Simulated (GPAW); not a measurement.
# Cl K ELNES/XANES of AgCl (P2_1/m) from DFT, part 2 of 3

Aim: the near-edge shape at the Cl K edge of AgCl (P2_1/m), and what the core hole does to it.

GPAW 26.7.0; X-ray absorption from dipole matrix elements to empty bands, plane-wave PAW LDA.

So far. Step 2 (The field without a hole): The mesh shows a gap of 0.55 eV, so the hole is first treated in a charged cell, without the excited electron. Step 3 (Spectrum without a core hole, Cl atom 3): Main maxima below 24 eV (height): 3.1 eV (1.97), 7.3 eV (2.39) and 17.4 eV (1.18). A K edge sees empty p states on the absorber.

## Step 5: Spectrum with FCH, Cl atom 3

The holes are 5.6 Å apart. In GPAW the data set carries the hole's charge, so charge=0 means a charged cell and charge=-1 a neutral one. The excited electron is left out and a uniform background balances the charge. After the field has converged, empty bands are computed with the density fixed and the dipole matrix elements are summed.

File xas.py:

```python
import numpy as np
from ase import Atoms
from ase.parallel import parprint, paropen
from gpaw import GPAW, PW, FermiDirac, Mixer, MixerDif, setup_paths
from gpaw.test import gen
setup_paths.insert(0, '.')
gen('Cl', name='fch1s', xcname='LDA', corehole=(1, 0, 1), write_xml=True)
from gpaw.mpi import world
world.barrier()

atoms = Atoms('Ag4Cl4',
    cell=[[-3.926879, 4.003047, 0],
     [-3.926879, -4.003047, 0],
     [3.377724, 0, 5.572425]],
    scaled_positions=[[0.357969, 0.607969, 0.781919],
     [0.857969, 0.107969, 0.781919],
     [0.142031, 0.892031, 0.218081],
     [0.642031, 0.392031, 0.218081],
     [0.347547, 0.097547, 0.737436],
     [0.847547, 0.597547, 0.737436],
     [0.152453, 0.402453, 0.262564],
     [0.652453, 0.902453, 0.262564]],
    pbc=True)
atoms.calc = calc = GPAW(legacy_gpaw=True, mode=PW(430, force_complex_dtype=True), xc='LDA', setups={4: 'fch1s'},
    kpts={'size': (4, 4, 3), 'gamma': True}, occupations=FermiDirac(0.02),
    charge=0, mixer=Mixer(0.1, 5, 50), maxiter=150,
    convergence={'density': 0.0001, 'eigenstates': 1e-6}, txt='scf.txt')
energy = atoms.get_potential_energy() + calc.get_reference_energy()
ef = calc.get_fermi_level()
out = dict(energy=energy, fermi=ef, forces=atoms.get_forces().tolist())
parprint(f'all-electron energy {energy:.4f} eV, Fermi level {ef:.4f} eV')
ev = np.array([[calc.get_eigenvalues(k, s) for k in range(len(calc.get_ibz_k_points()))] for s in range(calc.get_number_of_spins())])
out['homo'], out['lumo'], out['counts'] = ev[ev < ef].max(), ev[ev > ef].min(), sorted(set((ev < ef).sum((0, 2)).tolist()))
out['filled'] = (ev[:, 0] < ef).sum(1).tolist()

from ase.units import Ha
from gpaw.xas import dipole_matrix_elements
nb = int(calc.get_number_of_electrons() / 2) + 107
top, nb = nb, nb + 8 + nb // 12
nscf = calc.fixed_density(kpts={'size': (5, 5, 4), 'gamma': True}, nbands=nb,
    convergence={'bands': top, 'eigenstates': 5e-3}, maxiter=60, txt='nscf.txt')
cell = atoms.cell.array
ops = [cell.T @ U.T @ np.linalg.inv(cell.T) for U in nscf.wfs.kd.symmetry.op_scc]
filled = [48]  # bands filled in the ground state, by spin
E = np.arange(-6, 34, 0.1)
fwhm = np.interp(E, [4, 25], [0.9, 3.5])
Y, X, zero, highest = 0, 0, 1e9, 1e9
for spin in range(nscf.get_number_of_spins()):
    wfs = nscf.wfs
    mine = wfs.bd.get_slice()  # this rank's bands
    A = dipole_matrix_elements(wfs.setups[4])
    eps = np.zeros((wfs.kd.nibzkpts, nb))
    d = np.zeros((3, A.shape[1], wfs.kd.nibzkpts, nb), complex)
    for kpt in wfs.kpt_u:
        if kpt.s == spin and 4 in kpt.P_ani:
            eps[kpt.k, mine] = kpt.eps_n * Ha
            d[:, :, kpt.k, mine] = (kpt.weight * wfs.nspins / 2) ** 0.5 * np.inner(A, kpt.P_ani[4])
    world.sum(eps)
    world.sum(d)
    T = np.einsum('amkn,bmkn->abkn', d, d.conj()).real
    T = sum(np.einsum('ai,ijkn,bj->abkn', R, T, R) for R in ops) / len(ops)
    empty = np.ones_like(eps, bool) & (np.arange(nb) >= filled[spin])
    zero, highest = min(zero, eps[empty].min()), min(highest, eps[:, top - 1].min())
    lines = [(eps, T, empty)] if spin == 0 else lines + [(eps, T, empty)]
for eps, T, empty in lines:
    f = np.einsum('aakn->akn', T).reshape(3, -1)
    x = eps.ravel() - zero
    w = np.interp(x, E, fwhm) / 2.35482
    g = np.exp(-0.5 * ((E[:, None] - x) / w) ** 2) / (w * (2 * np.pi) ** 0.5)
    Y = Y + (f * empty.ravel()) @ g.T
    X = X + (f * ~empty.ravel()) @ g.T
out.update(E=E.round(2).tolist(), xas=Y.tolist(), xes=X.tolist(), zero=zero, valid=highest - zero, nk=len(eps), nb=nb)
for i in range(0, len(E), 10):
    parprint(f'{E[i]:7.2f}', *(f'{v:10.3e}' for v in Y[:, i]))
import json
with paropen('out.json', 'w') as f:
    json.dump(out, f)
```

Started as:

```console
$ OMP_NUM_THREADS=1 mpirun -n 4 gpaw python xas.py
```

Numbers of over 12 decimals in the logs are rounded to 6 here.

What it wrote:

```text
Input parameters:
  convergence: {density: 0.0001,
                eigenstates: 1e-06}
  kpts: {gamma: True,
         size: (4, 4, 3)}
  maxiter: 150
  mixer: {backend: pulay,
          beta: 0.1,
          method: separate,
          nmaxold: 5,
          weight: 50}
  mode: {ecut: 430.0,
         force_complex_dtype: True,
         name: pw}
  occupations: {fixmagmom: False,
                name: fermi-dirac,
                width: 0.02}
  setups: {4: fch1s}

Initialize ...

[... PAW data sets ...]

Reference energy: -625098.578576  # eV

Spin-paired calculation

[... convergence settings ...]
Symmetries present (total): 1
  [... symmetry matrices ...]

48 k-points: 4 x 4 x 3 Monkhorst-Pack grid + [1/8,1/8,0.000000]
26 k-points in the irreducible part of the Brillouin zone
       k-points in crystal coordinates                weights
   0:     0.00000000    0.00000000    0.00000000          1/48
   1:     0.00000000    0.00000000    0.33333333          2/48
   2:     0.00000000    0.25000000   -0.33333333          2/48
   3:     0.00000000    0.25000000    0.00000000          2/48
   4:     0.00000000    0.25000000    0.33333333          2/48
   5:     0.00000000    0.50000000    0.00000000          1/48
   6:     0.00000000    0.50000000    0.33333333          2/48
   7:     0.25000000   -0.25000000   -0.33333333          2/48
   8:     0.25000000   -0.25000000    0.00000000          2/48
   9:     0.25000000   -0.25000000    0.33333333          2/48
          ...
  25:     0.50000000    0.50000000    0.33333333          2/48

Wave functions: Plane wave expansion
  Cutoff energy: 430.000 eV
  Number of coefficients (min, max): 3522, 3564
  Pulay-stress correction: 0.000000 eV/Ang^3 (de/decut=0.000000)
  Using FFTW library
  Wavefunction extrapolation:
    Improved wavefunction reuse through dual PAW basis

Occupation numbers: Fermi-Dirac:
  width: 0.0200  # eV

Eigensolver
   Davidson(niter=2)

Densities:
  Coarse grid: 27*27*32 grid
  Fine grid: 54*54*64 grid
  Total Charge: 1.000000

Density mixing:
  Method: separate
  Backend: pulay
  Linear mixing parameter: 0.1
  old densities: 5
  Width of damping distribution: 1.1
  Damping of long wavelength oscillations: 50

[... Hamiltonian set-up ...]
Number of atoms: 8
Number of atomic orbitals: 64
Number of bands in calculation: 62
Number of valence electrons: 96
Bands to converge: occupied

... initialized

Initializing position-dependent things.

Density initialized from atomic densities
Creating initial wave functions:
  62 bands from LCAO basis set

                    Ag
              Cl        Cl
                  Ag

              Ag
        Cl        Cl
            Ag

Atomic positions and initial magnetic moments

Positions:
   0 Ag    -1.152015   -1.000762    4.357185    ( 0.0000,  0.0000,  0.0000)
   1 Ag    -1.152015    3.002285    4.357185    ( 0.0000,  0.0000,  0.0000)
   2 Ag    -3.324019   -3.002285    1.215240    ( 0.0000,  0.0000,  0.0000)
   3 Ag    -3.324019    1.000762    1.215240    ( 0.0000,  0.0000,  0.0000)
   4 Cl     0.743025    1.000762    4.109307    ( 0.0000,  0.0000,  0.0000)
   5 Cl    -3.183854    1.000762    4.109307    ( 0.0000,  0.0000,  0.0000)
   6 Cl    -1.292180   -1.000762    1.463118    ( 0.0000,  0.0000,  0.0000)
   7 Cl    -5.219059   -1.000762    1.463118    ( 0.0000,  0.0000,  0.0000)

Unit cell:
           periodic     x           y           z      points  spacing
  1. axis:    yes   -3.926879    4.003047    0.000000    27     0.1906
  2. axis:    yes   -3.926879   -4.003047    0.000000    27     0.1906
  3. axis:    yes    3.377724    0.000000    5.572425    32     0.1741

  Lengths:   5.607563   5.607563   6.516206
  Angles:  111.284350 111.284350  91.100633

Effective grid spacing dv^(1/3) = 0.1958

iter:   1   -44.995378
iter:   2   -44.055773   -1.49  -1.49
iter:   3   -42.655043   -1.55  -1.56
iter:   4   -42.659902   -2.94  -1.77
iter:   5   -42.776613   -2.22  -1.76
iter:   6   -42.565722   -2.92  -1.88
iter:   7   -42.566833   -4.08  -2.23
iter:   8   -42.528961c  -3.19  -2.36
iter:   9   -42.527634c  -3.73  -2.81
iter:  10   -42.527381c  -4.59  -3.07
iter:  11   -42.527238c  -5.27  -3.40
iter:  12   -42.527232c  -6.09c -3.59
iter:  13   -42.527228c  -6.57c -3.65
iter:  14   -42.527210c  -6.33c -3.79
iter:  15   -42.527210c  -7.60c -4.26c

Converged after 15 iterations.

Dipole moment: (0.721538, 0.035707, 0.497529) |e|*Ang

Energy contributions relative to reference atoms: (reference = -625098.578576)

Kinetic:        -12.182472
Potential:       -9.209744
External:        +0.000000
XC:             -21.406158
Entropy (-ST):   -0.000136
Local:           +0.271232
SIC:             +0.000000
--------------------------
Free energy:    -42.527278
Extrapolated:   -42.527210

Showing only first 2 kpts
 Kpt  Band  Eigenvalues  Occupancy
  0    46      2.16929    2.00000
  0    47      2.27733    2.00000
  0    48      3.73685    0.02794
  0    49      5.78390    0.00000

  1    46      2.03681    2.00000
  1    47      2.25466    2.00000
  1    48      5.15656    0.00000
[...]
Fermi level: 3.65171

Gap: 0.181 eV
Transition (v -> c):
  (s=0, k=24, n=47, [0.50, 0.50, 0.00]) -> (s=0, k=0, n=48, [0.00, 0.00, 0.00])
Direct/indirect transitions are different
Direct gap: 1.460 eV
Transition at: (s=0, k=0, n=47, [0.00, 0.00, 0.00])

Forces in eV/Ang:
  0 Ag   -0.10355   -0.09834    0.10697
  1 Ag   -0.10355    0.09833    0.10698
  2 Ag    0.00302   -0.00001   -0.47354
  3 Ag   -0.14339    0.00000    0.69378
  4 Cl    0.20985    0.00002   -0.26091
  5 Cl   -0.11307   -0.00002    0.11499
  6 Cl    0.12036    0.05026   -0.13643
  7 Cl    0.12032   -0.05026   -0.13641
Scalar-relativistic atomic LDA calculation for Cl (Chlorine, Z=17)
Core hole in 1s state (1s occupation: 1.0)
450 radial gridpoints.
|------------------------------------------------|
|------------------------------------------------|
[... the atom generator's iteration count ...]

Energy contributions:
-------------------------
Kinetic:     +356.732518
XC:           -22.239746
Potential:   -690.338691
-------------------------
Total:       -355.845919

state      eigenvalue         ekin         rmax
-----------------------------------------------
1s^1.0 :  -107.726002   141.772241        0.059
2s^2.0 :   -10.972790    23.767707        0.349
2p^6.0 :    -8.968435    23.615349        0.282
3s^2.0 :    -1.303438     4.240034        1.185
3p^5.0 :    -0.820961     3.450540        1.257
-----------------------------------------------
(units: Bohr and Hartree)

Generating PAW setup
Kinetic energy of the core from tauc = 331.998599
Cutoffs:
rc(s)=1.500
rc(p)=1.500
rc(d)=1.500
rc(vbar)=1.350
rc(comp)=1.500
rc(nct)=1.500

Kinetic energy of the core states: 330.999752
Charge: 1.0
Core electrons: 9.0
Valence electrons: 7.0
Pseudo-core charge: 0.090694
Shape function alpha=4.444
Pseudo-electron charge 7.494753
state    eigenvalue         norm
--------------------------------
3s(2) :    -1.303438     1.198160
*s    :    -0.303438
3p(5) :    -0.820961     1.001548
*p    :     0.179039
*d    :     0.000000
--------------------------------

Diagonalizing with gridspacing h=0.050

state   all-electron     PAW
-------------------------------
3s:      -1.303438    -1.304343
3p:      -0.820961    -0.822054
*d:                   -0.151956
*f:                   -0.015229
-------------------------------
all-electron energy -625141.1058 eV, Fermi level 3.6517 eV
[...]
31.00  1.513e-06  1.681e-06  1.618e-06
  32.00  1.486e-06  1.553e-06  1.618e-06
  33.00  1.518e-06  1.491e-06  1.646e-06
```

Run time: 98 s. Hardware: 4 MPI ranks of Intel Xeon Platinum 8375C at 2.90GHz (Ice Lake), shared host; peak memory 0.49 GiB.

The Cl K spectrum, Cl atom 3, full core hole (charged cell) (energy from the lowest empty level; intensity scaled to a mean of 1 over the first 20 eV; polarised curves are means over the symmetry-equivalent atoms):

```tsv
E (eV)	isotropic	ε ∥ x	ε ∥ y	ε ∥ z
-2.0	0.00	0.00	0.00	0.00
-0.5	0.00	0.00	0.00	0.00
1.0	0.11	0.12	0.11	0.11
2.5	1.26	1.51	1.22	1.06
4.0	0.87	0.53	0.84	1.24
5.5	1.34	1.35	1.45	1.21
7.0	2.41	2.61	2.67	1.95
8.5	0.91	0.83	0.72	1.16
10.0	0.52	0.44	0.40	0.71
11.5	0.45	0.44	0.39	0.53
13.0	0.48	0.49	0.48	0.48
14.5	0.88	0.98	0.94	0.73
16.0	1.29	1.28	1.38	1.22
17.5	1.40	1.34	1.39	1.45
19.0	1.22	1.19	1.22	1.24
20.5	1.21	1.16	1.23	1.24
22.0	1.20	1.21	1.15	1.25
23.5	1.20	1.26	1.12	1.21
25.0	1.37	1.42	1.34	1.34
26.5	1.58	1.64	1.59	1.52
28.0	1.52	1.53	1.59	1.45
29.5	1.25	1.20	1.35	1.20
31.0	1.07	1.01	1.12	1.08
```

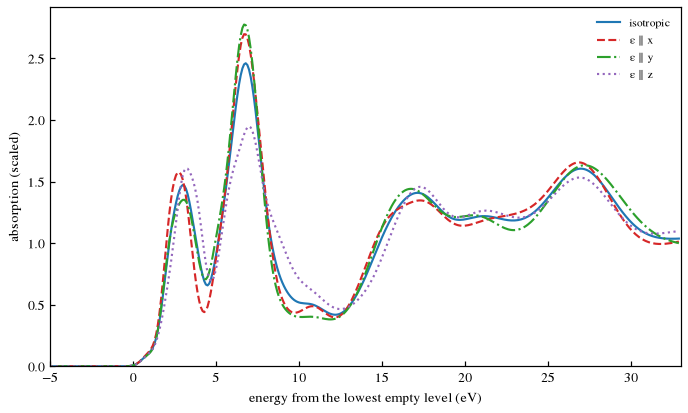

The Cl K edge, Cl atom 3, full core hole (charged cell): main maxima at 3.0, 6.8 and 17.1 eV.

Main maxima below 24 eV (height): 3.0 eV (1.47), 6.8 eV (2.46) and 17.1 eV (1.41). 

The hole costs E(hole) − E(ground) = 2820.38 eV, and the lowest empty level of the hole cell on the spectrum's mesh lies at 3.74 eV, which puts the zero at 2824.12 eV. One term is added: -17.80 eV, since the hole is spin-paired here and a spin-polarised one costs that much less in the free atom (computed apart). The photon energy is then 2806.32 eV. The functional and the charged cell's background leave an error in such absolute values: in the free atom LDA prices this hole 9.7 eV below PBE (computed apart), and PBE is itself good to a few eV.

## Step 6: Spectrum with HCH, Cl atom 3

The holes are 5.6 Å apart. The data set carries half a charge, which charge=0 leaves uncompensated but for the background. Half a hole is Slater's transition state, a compromise that weakens the attraction. After the field has converged, empty bands are computed with the density fixed and the dipole matrix elements are summed.

Changed against the first core-hole run: core hole from full to half.

xas.py, as its differences from that of step 5:

```diff
@@ -6,3 +6,3 @@
 setup_paths.insert(0, '.')
-gen('Cl', name='fch1s', xcname='LDA', corehole=(1, 0, 1), write_xml=True)
+gen('Cl', name='hch1s', xcname='LDA', corehole=(1, 0, 0.5), write_xml=True)
 from gpaw.mpi import world
@@ -23,3 +23,3 @@
     pbc=True)
-atoms.calc = calc = GPAW(legacy_gpaw=True, mode=PW(430, force_complex_dtype=True), xc='LDA', setups={4: 'fch1s'},
+atoms.calc = calc = GPAW(legacy_gpaw=True, mode=PW(430, force_complex_dtype=True), xc='LDA', setups={4: 'hch1s'},
     kpts={'size': (4, 4, 3), 'gamma': True}, occupations=FermiDirac(0.02),
```

What it wrote:

```text
Input parameters:
  convergence: {density: 0.0001,
                eigenstates: 1e-06}
  kpts: {gamma: True,
         size: (4, 4, 3)}
  maxiter: 150
  mixer: {backend: pulay,
          beta: 0.1,
          method: separate,
          nmaxold: 5,
          weight: 50}
  mode: {ecut: 430.0,
         force_complex_dtype: True,
         name: pw}
  occupations: {fixmagmom: False,
                name: fermi-dirac,
[...]
*p    :     0.446985
*d    :     0.000000
--------------------------------

Diagonalizing with gridspacing h=0.050

state   all-electron     PAW
-------------------------------
3s:      -1.016569    -1.017370
3p:      -0.553015    -0.553825
*d:                   -0.016623
*f:                    0.032295
-------------------------------
all-electron energy -626573.6802 eV, Fermi level 3.6061 eV
[...]
32.00  1.670e-06  1.786e-06  1.785e-06
  33.00  1.675e-06  1.684e-06  1.813e-06
[key lines of the parts left out:]
Converged after 13 iterations.
Dipole moment: (0.325193, 0.021629, 0.220062) |e|*Ang
Free energy:    -33.288598
Fermi level: 3.60608
```

The job ended after 94 s (4 MPI ranks; peak memory 0.48 GiB).

```tsv
E (eV)	first run	this run
-2.0	0.00	0.00
-1.0	0.00	0.00
0.0	0.01	0.01
1.0	0.11	0.14
2.0	0.79	0.81
3.0	1.47	1.76
4.0	0.87	0.98
5.0	0.90	0.83
6.0	1.88	1.64
7.0	2.41	2.41
8.0	1.33	1.69
9.0	0.68	0.87
10.0	0.52	0.60
11.0	0.49	0.56
12.0	0.42	0.44
13.0	0.48	0.44
14.0	0.72	0.60
15.0	1.04	0.88
16.0	1.29	1.14
17.0	1.41	1.28
18.0	1.35	1.24
19.0	1.22	1.12
20.0	1.19	1.09
21.0	1.22	1.11
22.0	1.20	1.10
23.0	1.18	1.07
24.0	1.23	1.10
25.0	1.37	1.21
26.0	1.53	1.38
27.0	1.60	1.50
28.0	1.52	1.48
29.0	1.34	1.33
30.0	1.17	1.17
31.0	1.07	1.06
32.0	1.04	1.01
```

The scaled spectrum changes by 13 % r.m.s. The highest intensity below 16 eV goes from 6.8 eV (2.46) to 7.1 eV (2.42).

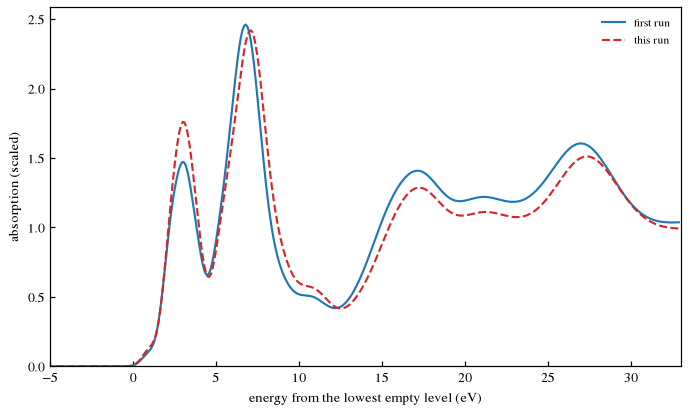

The effect of the change (core hole from full to half).

## Step 7: Reference energy of the supercell

The cutoff changes for the next run, so it gets a reference energy of its own.

File scf.py:

```python
import numpy as np
from ase import Atoms
from ase.parallel import parprint, paropen
from gpaw import GPAW, PW, FermiDirac, Mixer, MixerDif, setup_paths
from gpaw.test import gen
setup_paths.insert(0, '.')
gen('Cl', name='nch1s', xcname='LDA', corehole=(1, 0, 0), write_xml=True)
from gpaw.mpi import world
world.barrier()

atoms = Atoms('Ag4Cl4',
    cell=[[-3.926879, 4.003047, 0],
     [-3.926879, -4.003047, 0],
     [3.377724, 0, 5.572425]],
    scaled_positions=[[0.357969, 0.607969, 0.781919],
     [0.857969, 0.107969, 0.781919],
     [0.142031, 0.892031, 0.218081],
     [0.642031, 0.392031, 0.218081],
     [0.347547, 0.097547, 0.737436],
     [0.847547, 0.597547, 0.737436],
     [0.152453, 0.402453, 0.262564],
     [0.652453, 0.902453, 0.262564]],
    pbc=True)
atoms.calc = calc = GPAW(legacy_gpaw=True, mode=PW(160, force_complex_dtype=True), xc='LDA', setups={4: 'nch1s'},
    kpts={'size': (4, 4, 3), 'gamma': True}, occupations=FermiDirac(0.02),
    charge=0, mixer=Mixer(0.1, 5, 50), maxiter=150,
    convergence={'density': 0.0001, 'eigenstates': 1e-6}, txt='scf.txt')
energy = atoms.get_potential_energy() + calc.get_reference_energy()
ef = calc.get_fermi_level()
out = dict(energy=energy, fermi=ef, forces=atoms.get_forces().tolist())
parprint(f'all-electron energy {energy:.4f} eV, Fermi level {ef:.4f} eV')
ev = np.array([[calc.get_eigenvalues(k, s) for k in range(len(calc.get_ibz_k_points()))] for s in range(calc.get_number_of_spins())])
out['homo'], out['lumo'], out['counts'] = ev[ev < ef].max(), ev[ev > ef].min(), sorted(set((ev < ef).sum((0, 2)).tolist()))
out['filled'] = (ev[:, 0] < ef).sum(1).tolist()
import json
with paropen('out.json', 'w') as f:
    json.dump(out, f)
```

Started as:

```console
$ OMP_NUM_THREADS=1 mpirun -n 4 gpaw python scf.py
```

What it wrote:

```text
Input parameters:
  convergence: {density: 0.0001,
                eigenstates: 1e-06}
  kpts: {gamma: True,
         size: (4, 4, 3)}
  maxiter: 150
  mixer: {backend: pulay,
          beta: 0.1,
          method: separate,
          nmaxold: 5,
          weight: 50}
  mode: {ecut: 160.0,
         force_complex_dtype: True,
         name: pw}
  occupations: {fixmagmom: False,
                name: fermi-dirac,
[...]
3s(2) :    -0.760282     1.143215
*s    :     0.239718
3p(5) :    -0.319739     1.008389
*p    :     0.680261
*d    :     0.000000
--------------------------------

Diagonalizing with gridspacing h=0.050

state   all-electron     PAW
-------------------------------
3s:      -0.760282    -0.760987
3p:      -0.319739    -0.320416
*d:                    0.046341
*f:                    0.076040
-------------------------------
all-electron energy -627941.4265 eV, Fermi level 3.5262 eV
[key lines of the parts left out:]
Converged after 11 iterations.
Dipole moment: (-0.000000, 0.000000, -0.000000) |e|*Ang
Free energy:     -6.778938
Fermi level: 3.52615
```

Run time: 8.7 s. Hardware: 4 MPI ranks; peak memory 0.19 GiB; 34 s of CPU time.

The run finished; it serves as a test, and its numbers are not taken as the result.

[end of part 2 of 3]

[Banner, clock and machine lines of the logs are left out without a mark of their own.]

[Logs are printed without paths, hosts, clocks, repeated set-up lines and the standing remarks that a program may print on its own settings, such as how far it seeks lower states.]

[Hosts, paths, dates, database ids (printed as entryN), source tags and the programs' standing remarks are cut or masked in the printed files.]

[Lists of maxima count a maximum above −3 eV only where it reaches 4 % of the highest in the window and stands out from its surroundings by 2 % of it (1.5 % where it reaches 55 %); shoulders and weaker maxima are passed over, and of the rest the first, up to two pre-edge ones and the few strongest are named.]
